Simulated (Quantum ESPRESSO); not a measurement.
# Phonon dispersion of Mg

Mg (space group Fm3̄m, No. 225), with a = 4.435 Å. The plot shows phonons computed with LDA in Quantum ESPRESSO by density-functional perturbation theory on 4 × 4 × 4 wavevectors (a plane-wave cutoff of 1143 eV and 12 × 12 × 12 k-points), at the computed lattice constants.

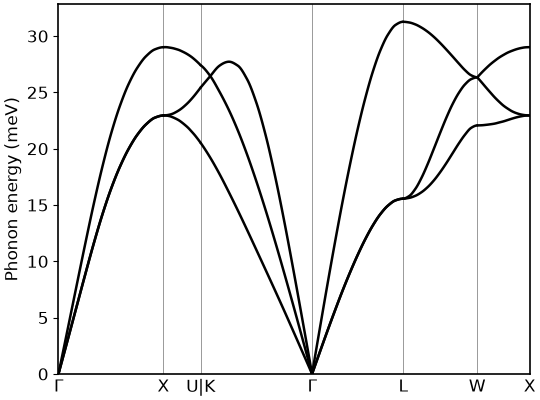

There is one atom in the primitive cell, so all three branches are acoustic. The highest frequency on these lines is 31.3 meV, at L. Along Γ–X, for example, the two lowest branches coincide: they are the transverse acoustic pair, which reaches 22.9 meV at X. The slopes of the acoustic branches next to Γ give speeds of sound towards X of 3.7 km/s for the two transverse waves and 4.8 km/s for the longitudinal one.

Mg normally takes another structure (P6₃/mmc).

The underlying crystal structure is not the ambient form of Mg, or its cell was measured under non-ambient conditions.

Wall times in the study that this comes from, which may hold more runs than are used here (LDA, Mg, 1 atom, k-mesh 12×12×12, cutoff 84 Ry, q-mesh 4×4×4), on shared hosts:

| program | run | hardware | wall time |
| --- | --- | --- | --- |
| Quantum ESPRESSO's ph.x | phonons by linear response | 4 MPI ranks of Arm Neoverse V2 | 18 min |
| Quantum ESPRESSO's matdyn.x | phonon dispersion | 1 thread of Arm Neoverse V2 | 0.47 s |

Each time is that of one step. Some steps read the files of earlier runs, which need not all be listed here.

[This study's Quantum ESPRESSO runs used version 7.5.]
